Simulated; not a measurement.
## Run report: Al$_{3}$Ni$_{5}$, single-point calculation

System: Al$_{3}$Ni$_{5}$ (Cmmm, 16 atoms in the cell).
Method: DFT r2SCAN, scalar-relativistic, plane waves, PAW, no spin polarisation.

The structure derives from a Materials Project entry. It belongs to a series of runs on one base structure; here: the relaxed cell repeated 2 times.

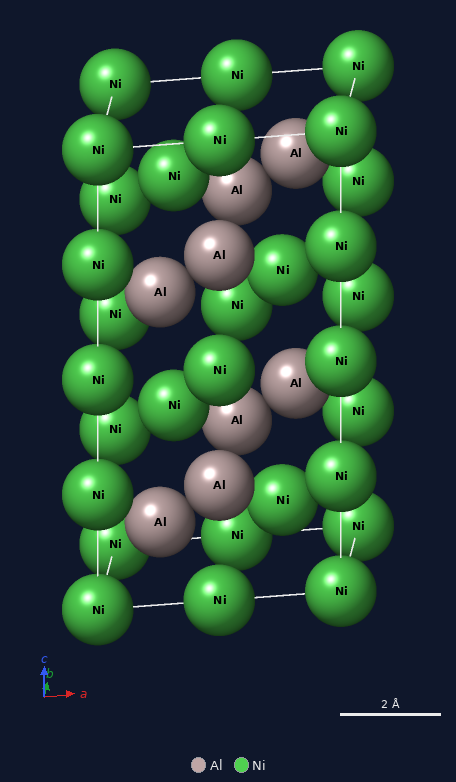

Figure 1. The structure as given in the input (spheres-only view of the cell of the calculation, seen at an oblique angle). An atom can appear more than once, as a periodic image.

Input file:
```yaml
crystal:
  lattice:
    - [-3.2911157551, -3.696112314, 0.0]
    - [0.0, 0.0, -3.7283121877]
    - [6.5822315101, -7.392224628, 0.0]
  atoms:
    - { symbol: Al, position: [0.5, 0.0, 0.25] }
    - { symbol: Al, position: [0.5, 0.0, 0.75] }
    - { symbol: Al, position: [0.7792699052, 0.5, 0.3896349526] }
    - { symbol: Al, position: [0.7792699052, 0.5, 0.8896349526] }
    - { symbol: Al, position: [0.2207300948, 0.5, 0.1103650474] }
    - { symbol: Al, position: [0.2207300948, 0.5, 0.6103650474] }
    - { symbol: Ni, position: [1.0, 0.0, 0.0] }
    - { symbol: Ni, position: [1.0, 0.0, 0.5] }
    - { symbol: Ni, position: [0.5, 0.0, 0.5] }
    - { symbol: Ni, position: [0.5, 0.0, 0.0] }
    - { symbol: Ni, position: [0.0, 0.0, 0.25] }
    - { symbol: Ni, position: [0.0, 0.0, 0.75] }
    - { symbol: Ni, position: [0.7235380366, 0.5, 0.1382309817] }
    - { symbol: Ni, position: [0.7235380366, 0.5, 0.6382309817] }
    - { symbol: Ni, position: [0.2764619634, 0.5, 0.3617690183] }
    - { symbol: Ni, position: [0.2764619634, 0.5, 0.8617690183] }
basis:
  ecutwfc: 500
kpoints:
  mp_grid: { grid: [8, 10, 4] }
hamiltonian:
  xc: r2scan
scf:
  occupations: { method: gaussian, width: 0.15 }
output:
  forces: true
  stress: true
  eigenvalues: true
```

Machine: 2 threads of Intel Xeon @ 2.50GHz (Skylake/Cascade Lake), 64 GiB of memory available, shared host.

Run as:
```bash
dft run input.yaml --threads 2 --pin off --max-ram 5120MiB --backend cpu --events-out ev --progress --plain --runs-dir out
```

Log:
```
Engine: dft, x86_64-unknown-linux-gnu
Pseudopotentials: kind: paw
Pseudopotential: Al, paw, valence charge 3, recommended cutoff 500 eV (meta_gga), Al.paw
Pseudopotential: Ni, paw, valence charge 18, recommended cutoff 500 eV (meta_gga), Ni.paw
Functional definition: r2SCAN
  parameter k0 = 0.174
  parameter k1 = 0.065
  parameter a1 = 4.9479
  exchange = r2scan_x(k0 = k0, k1 = k1, a1 = a1)
  correlation = r2scan_c
Crystal: 16 atoms, lattice volume = 181.410 Å³
Basis set: ecut = 500 eV, 4607 PW (Γ), exchange–correlation on 160×120×300 points (64 copies of the dense FFT grid, shifted against one another)
Bands: 119, of which v1, the nominal top of the filled ones, is band 99 counted from 1 (98 counted from 0)
Symmetry: 8 space group operations
Space group: Cmmm (ITA 65), of the structure as read, at distance tolerance 5.7e-5 Å
k-points: 108 of 320
Non-local potential: Al, projectors of the file, l = 0: 2, l = 1: 2, l = 2: 1
Non-local potential: Ni, projectors of the file, l = 0: 3, l = 1: 2, l = 2: 3, l = 3: 1
PAW form: soft (Blöchl's): semilocal exchange-correlation on the pseudo side does not see the compensation charge
PAW frozen core: Al, regenerated for the run's functional (the file was generated under x = pbe(κ = 0.804, μ = 0.2195149727645171), c = pbe(β = 0.06672455060314922))
PAW frozen core: Ni, regenerated for the run's functional (the file was generated under x = pbe(κ = 0.804, μ = 0.2195149727645171), c = pbe(β = 0.06672455060314922))
PAW one-centre angular grid: Al, 302 points (default); XC on 160 Gauss nodes
PAW one-centre angular grid: Ni, 590 points (default); XC on 160 Gauss nodes
Initial density: superposition of atomic densities (neutral atoms: chi_scale 0, normalization atom), corrected by the library's trained network
Initial wavefunctions: pseudopotential atomic-orbital guess
Functional: x = r2scan, c = r2scan; τ floored in thin density (d = 2e-4 eV/Å³)
SCF iter   1: F=—  HF=-61703.818573 eV  |F-HF|=—  |Δ(HF+E_count)|=         —  Δρ=2.40e-2  dr2=8.40e-1  dr2_τ=4.95e-1  ethr=1.77e-3  ⟨swp⟩=5.3  Hψ=49168  notcnv=0  defer=160
preconditioner: auto → Kerker (q_TF=auto, 2.768 Å⁻¹)  [metal: Δε(μ)=0.006 eV  Ē_g=7.177 eV  σ=0.150 eV  W_gap=0.02  n_scr=70 (ndim 8)  ℏωp=29.9 eV  f_vac=0.000  D(μ)=7.09/eV (n_scr^D=60)]
SCF iter   2: F=—  HF=-61704.431614 eV  |F-HF|=—  |Δ(HF+E_count)|=   6.13e-1  Δρ=2.45e-2  dr2=7.53e-1  dr2_τ=7.28e-3  ethr=4.24e-4  ⟨swp⟩=2.6  Hψ=25690  notcnv=0  defer=1216
SCF iter   3: F=—  HF=-61704.395529 eV  |F-HF|=—  |Δ(HF+E_count)|=   3.61e-2  Δρ=1.93e-2  dr2=5.64e-1  dr2_τ=2.11e-3  ethr=3.80e-4  ⟨swp⟩=2.4  Hψ=17971  notcnv=0  defer=1216
SCF iter   4: F=—  HF=-61704.364105 eV  |F-HF|=—  |Δ(HF+E_count)|=   3.14e-2  Δρ=8.64e-3  dr2=1.20e-1  dr2_τ=5.88e-4  ethr=2.85e-4  ⟨swp⟩=2.0  Hψ=15189  notcnv=0  defer=1215
SCF iter   5: F=—  HF=-61704.351064 eV  |F-HF|=—  |Δ(HF+E_count)|=   1.30e-2  Δρ=2.35e-3  dr2=8.29e-3  dr2_τ=8.85e-5  ethr=6.08e-5  ⟨swp⟩=2.0  Hψ=15576  notcnv=0  defer=1215
SCF iter   6: F=—  HF=-61704.350783 eV  |F-HF|=—  |Δ(HF+E_count)|=   2.81e-4  Δρ=1.92e-3  dr2=4.00e-3  dr2_τ=3.38e-5  ethr=4.19e-6  ⟨swp⟩=2.0  Hψ=21107  notcnv=0  defer=1215
SCF iter   7: F=—  HF=-61704.351558 eV  |F-HF|=—  |Δ(HF+E_count)|=   7.76e-4  Δρ=1.97e-3  dr2=5.42e-3  dr2_τ=1.49e-5  ethr=2.02e-6  ⟨swp⟩=2.0  Hψ=18742  notcnv=0  defer=1215
SCF iter   8: F=—  HF=-61704.351264 eV  |F-HF|=—  |Δ(HF+E_count)|=   2.94e-4  Δρ=1.32e-3  dr2=2.39e-3  dr2_τ=1.89e-5  ethr=2.02e-6  ⟨swp⟩=1.0  Hψ=11632  notcnv=0  defer=1215
SCF iter   9: F=—  HF=-61704.351065 eV  |F-HF|=—  |Δ(HF+E_count)|=   1.99e-4  Δρ=4.08e-4  dr2=2.22e-4  dr2_τ=1.98e-6  ethr=1.21e-6  ⟨swp⟩=1.7  Hψ=12459  notcnv=0  defer=1215
SCF iter  10: F=—  HF=-61704.351043 eV  |F-HF|=—  |Δ(HF+E_count)|=   2.16e-5  Δρ=2.11e-4  dr2=6.37e-5  dr2_τ=2.61e-7  ethr=1.12e-7  ⟨swp⟩=2.0  Hψ=17728  notcnv=0  defer=1215
SCF iter  11: F=—  HF=-61704.351107 eV  |F-HF|=—  |Δ(HF+E_count)|=   6.41e-5  Δρ=2.85e-5  dr2=1.04e-6  dr2_τ=1.56e-8  ethr=3.22e-8  ⟨swp⟩=1.5  Hψ=12644  notcnv=0  defer=1217
SCF iter  12: F=-61704.351107 eV  HF=-61704.351107 eV  |F-HF|=2.66e-8  |Δ(HF+E_count)|=   4.29e-8  Δρ=8.18e-6  dr2=8.07e-8  dr2_τ=1.41e-9  ethr=5.05e-11  ⟨swp⟩=10.1  Hψ=80771  notcnv=0
SCF 1 converged in 12 iterations: F = -61704.351107 eV  dr2 = 8.07e-8
  greatest PAW one-centre occupation: 1.001 electrons in one spin orbital (limit 2), on the Ni atom at site 9 (counted from 0), in its partial waves of l = 1
```

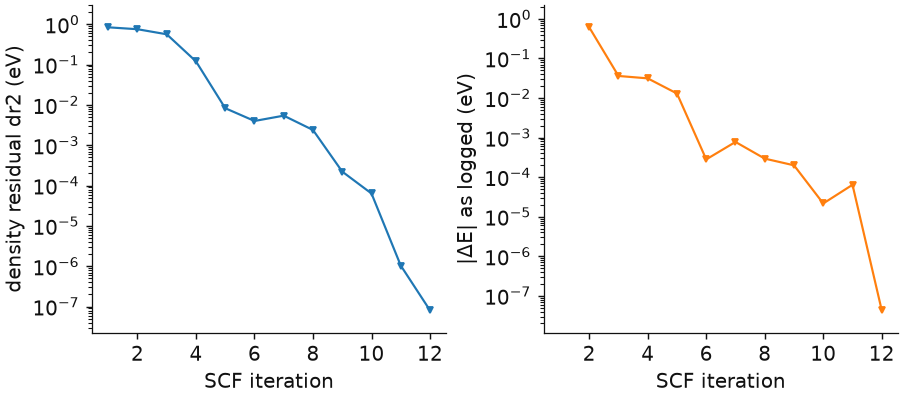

Figure 2. Convergence of the self-consistent field: density residual dr2 and size of the energy change against the SCF iteration. The residual falls almost steadily, with no more than small rises.

```
SCF converged after 12 iterations
Free energy (F): -61704.351107 eV
Harris-Foulkes:  -61704.351107 eV  (|F-HF|=2.66e-8)
Internal energy: -61704.268685 eV  (E = F + TS)
E sigma→0 (E₀):  -61704.309896 eV
Entropy (-TS):   -0.082422 eV (-5.151 meV/atom)
Fermi energy:    15.244501 eV
--- Per-component energies (eV) ---
  E_band       = -3430.583160
  E_kinetic    = 3004.202772
  E_local      = -42490.254721  (includes V_loc(G=0)·N_el)
  E_nonlocal   = 6472.512408
  E_hartree    = 18265.659156
  E_xc         = -1021.452163
  E_vxc        = -1379.854129  (∫ρ·V_xc dr)
  E_paw        = -19302.113212  (= ΣΔE_a)
  E_vpaw       = -5666.657724  (= ΣTr[D̂ρ^β])
  E_aug_tail   = 0.002347  (compensation charges beyond the density's cutoff)
  E_vtau       = 98.091744  (kinetic-family band-sum trace: ∫τ·v_τ [+ j·A + Jᵃ·Aᵃ] dr)
  E_ewald      = -26629.463938
  E_core_change = -3.361334  (= ΣΔE_core)
  E_smearing   = -0.082422  (= −TS)
  E_closure    = 0.000000  (closes the sum)
  Σ components = -61704.351107   (vs F -61704.351107, Δ=0.00e0)
--- Forces (eV/Å), atoms counted from 1 ---
  atom   1  Al     0.00000000     0.00000000     0.00000000
  atom   2  Al     0.00000000     0.00000000     0.00000000
  atom   3  Al    -0.00000693     0.00282182     0.00000000
  atom   4  Al    -0.00000693     0.00282182     0.00000000
  atom   5  Al     0.00000693    -0.00282182     0.00000000
  atom   6  Al     0.00000693    -0.00282182     0.00000000
  atom   7  Ni     0.00000000    -0.00000000     0.00000000
  atom   8  Ni     0.00000000    -0.00000000     0.00000000
  atom   9  Ni     0.00000000    -0.00000000     0.00000000
  atom  10  Ni     0.00000000    -0.00000000     0.00000000
  atom  11  Ni     0.00000000     0.00000000     0.00000000
  atom  12  Ni     0.00000000     0.00000000     0.00000000
  atom  13  Ni    -0.00210824     0.00000289     0.00000000
  atom  14  Ni    -0.00210824     0.00000289     0.00000000
  atom  15  Ni     0.00210824    -0.00000289     0.00000000
  atom  16  Ni     0.00210824    -0.00000289     0.00000000
  max |Σ_I F_I| component: 1.73e-18 eV/Å
--- Stress (GPa, compression-positive) ---
       -0.053521      -0.000023       0.000000
       -0.000022       0.098118       0.000000
        0.000000       0.000000       0.040943
  P = ⅓ Tr σ = 0.0285 GPa (0.285 kbar)
--- Band table (eV; the first three rows and the last of 108) ---
  k-point 0: bands = ["-91.7683", "-91.7680", "-91.7676", "-91.7672", "-91.6961", "-91.6961", "-91.6960", "-91.6959", "-91.4743", "-91.4741", "-50.7229", "-50.7216", "-50.7169", "-50.7137", "-50.7131", "-50.7126", "-50.7123", "-50.7086", "-50.6946", "-50.6851", "-50.6833", "-50.6654", "-50.6559", "-50.6542", "-50.6503", "-50.6472", "-50.6472", "-50.6391", "-50.6388", "-50.6305", "-50.5845", "-50.5831", "-50.5801", "-50.5658", "-50.4487", "-50.4486", "-50.4246", "-50.4104", "-50.3048", "-50.2987", "3.7935", "5.1887", "5.6759", "8.8420", "8.9945", "9.8730", "9.8997", "9.9641", "10.4602", "10.5679", "10.6778", "11.1478", "11.3406", "11.3474", "11.3652", "11.4265", "11.5946", "11.8568", "11.9028", "11.9103", "11.9353", "11.9970", "12.0141", "12.1160", "12.2255", "12.2705", "12.4948", "12.6633", "12.9083", "12.9174", "12.9229", "13.0225", "13.0828", "13.1307", "13.1743", "13.2565", "13.3300", "13.4049", "13.5049", "13.6208", "13.7256", "13.7780", "13.7858", "13.8092", "13.8429", "13.8475", "13.9386", "13.9492", "14.0422", "14.1320", "14.1502", "14.1804", "14.1813", "14.2988", "14.4869", "14.5163", "14.5248", "14.7330", "14.9175", "14.9630", "15.3353", "15.7272", "16.4311", "17.2783", "17.3565", "17.5364", "18.9442", "19.5530", "20.1250", "20.2996", "20.6884", "21.6643", "21.7692", "21.7900", "22.3835", "22.4806", "22.5300", "22.7329", "22.9361"]
  k-point 1: bands = ["-91.7683", "-91.7681", "-91.7675", "-91.7673", "-91.6961", "-91.6961", "-91.6960", "-91.6960", "-91.4743", "-91.4741", "-50.7227", "-50.7218", "-50.7166", "-50.7144", "-50.7135", "-50.7125", "-50.7112", "-50.7089", "-50.6939", "-50.6886", "-50.6791", "-50.6684", "-50.6536", "-50.6530", "-50.6508", "-50.6472", "-50.6472", "-50.6433", "-50.6354", "-50.6311", "-50.5837", "-50.5831", "-50.5788", "-50.5684", "-50.4487", "-50.4486", "-50.4222", "-50.4122", "-50.3040", "-50.2996", "3.8968", "4.6975", "6.3278", "8.2340", "9.1968", "9.6469", "9.9144", "10.0825", "10.4976", "10.5272", "10.9552", "11.0383", "11.3689", "11.3817", "11.4204", "11.4554", "11.5860", "11.7275", "11.8584", "11.9239", "11.9344", "12.0165", "12.0303", "12.1115", "12.2618", "12.3115", "12.6132", "12.7072", "12.7595", "12.8412", "12.9518", "13.0063", "13.0399", "13.1147", "13.1518", "13.3448", "13.3821", "13.4964", "13.5133", "13.5943", "13.5998", "13.6652", "13.7811", "13.8354", "13.8710", "13.8968", "13.9025", "14.0410", "14.0465", "14.0560", "14.1490", "14.1652", "14.2158", "14.3198", "14.4762", "14.5354", "14.5951", "14.6772", "14.9962", "15.2356", "15.4297", "15.8725", "16.4531", "16.4915", "17.1311", "17.9597", "18.4757", "19.6632", "19.9126", "20.4936", "20.8131", "21.2230", "21.8919", "22.2831", "22.3409", "22.3548", "22.6502", "22.8223", "23.0148"]
  k-point 2: bands = ["-91.7682", "-91.7682", "-91.7674", "-91.7674", "-91.6961", "-91.6961", "-91.6960", "-91.6960", "-91.4742", "-91.4742", "-50.7223", "-50.7223", "-50.7157", "-50.7157", "-50.7129", "-50.7129", "-50.7099", "-50.7099", "-50.6918", "-50.6918", "-50.6737", "-50.6737", "-50.6521", "-50.6521", "-50.6481", "-50.6481", "-50.6472", "-50.6472", "-50.6327", "-50.6327", "-50.5831", "-50.5831", "-50.5742", "-50.5742", "-50.4487", "-50.4487", "-50.4169", "-50.4169", "-50.3018", "-50.3018", "4.2035", "4.2035", "7.2789", "7.2789", "9.3920", "9.3920", "10.0219", "10.0219", "10.5544", "10.5544", "11.0073", "11.0073", "11.4179", "11.4179", "11.5280", "11.5280", "11.5656", "11.5656", "11.8539", "11.8539", "11.9725", "11.9725", "12.0878", "12.0878", "12.3371", "12.3371", "12.7139", "12.7139", "12.8296", "12.8296", "12.8416", "12.8416", "13.0286", "13.0286", "13.3553", "13.3553", "13.4855", "13.4855", "13.5143", "13.5143", "13.5716", "13.5716", "13.7535", "13.7535", "13.9353", "13.9353", "13.9749", "13.9749", "14.0703", "14.0703", "14.1167", "14.1167", "14.3427", "14.3427", "14.5086", "14.5086", "14.5744", "14.5744", "15.4534", "15.4534", "15.6418", "15.6418", "16.6172", "16.6172", "16.7284", "16.7284", "19.6248", "19.6248", "19.8078", "19.8078", "21.1718", "21.1718", "21.8150", "21.8151", "22.0434", "22.0434", "22.9359", "22.9359", "23.7680"]
  k-point 107: bands = ["-91.7678", "-91.7678", "-91.7673", "-91.7673", "-91.6962", "-91.6962", "-91.6961", "-91.6961", "-91.4744", "-91.4744", "-50.7260", "-50.7260", "-50.7230", "-50.7230", "-50.7135", "-50.7135", "-50.7113", "-50.7113", "-50.6830", "-50.6830", "-50.6714", "-50.6714", "-50.6530", "-50.6530", "-50.6472", "-50.6472", "-50.6441", "-50.6441", "-50.6402", "-50.6402", "-50.5727", "-50.5727", "-50.5621", "-50.5621", "-50.4490", "-50.4490", "-50.4307", "-50.4307", "-50.3078", "-50.3078", "7.8601", "7.8601", "8.0788", "8.0788", "8.2736", "8.2736", "8.8254", "8.8254", "9.9456", "9.9456", "10.6602", "10.6602", "10.7456", "10.7456", "11.3400", "11.3400", "11.8876", "11.8876", "12.0398", "12.0398", "12.2144", "12.2144", "12.3625", "12.3625", "12.4060", "12.4060", "12.4208", "12.4208", "12.6156", "12.6156", "12.6207", "12.6207", "12.8101", "12.8101", "12.9024", "12.9024", "13.2000", "13.2000", "13.2544", "13.2544", "13.4066", "13.4066", "13.4457", "13.4457", "13.6227", "13.6227", "13.6989", "13.6989", "13.7090", "13.7090", "13.9248", "13.9248", "13.9656", "13.9656", "14.0828", "14.0828", "14.4131", "14.4131", "15.5044", "15.5044", "15.5237", "15.5237", "15.6276", "15.6276", "15.6434", "15.6434", "19.5347", "19.5347", "19.7561", "19.7561", "20.9407", "20.9407", "21.2608", "21.2608", "22.5270", "22.5270", "23.1932", "23.1932", "23.4406"]
```

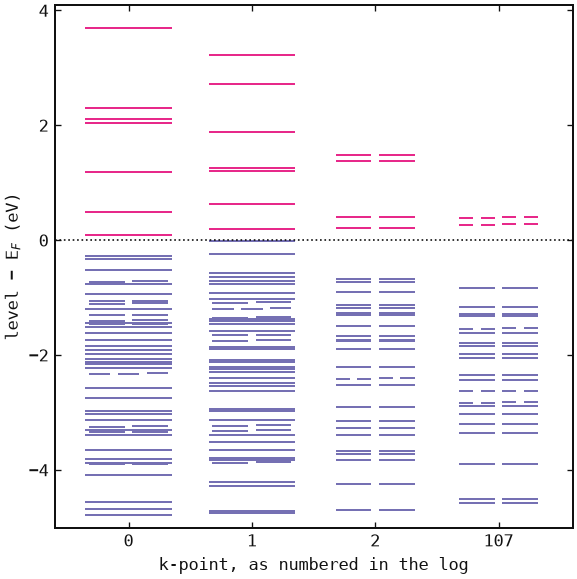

Figure 3. Kohn–Sham levels near the Fermi level (dotted) at the few k-points that the log prints; levels within 0.02 eV of each other stand side by side. The system is metallic on the full mesh.

Results in brief:

| quantity | value |
| --- | --- |
| outcome | converged |
| space group (tolerance 0.01 Å) | Cmmm (65) |
| electrons treated | 198 |
| free energy | −61704.3511 eV |
| Fermi energy | 15.245 eV |
| gap on the k-point mesh | none (metallic) |
| pressure | 0.03 GPa |
| largest force (length of the vector) | 0.003 eV/Å |
| wall time | 2.5 min (CPU time 4.9 min) |
| peak memory | 2.3 GiB |

Notes:

The run has no spin polarisation, so a magnetic state may lie lower.
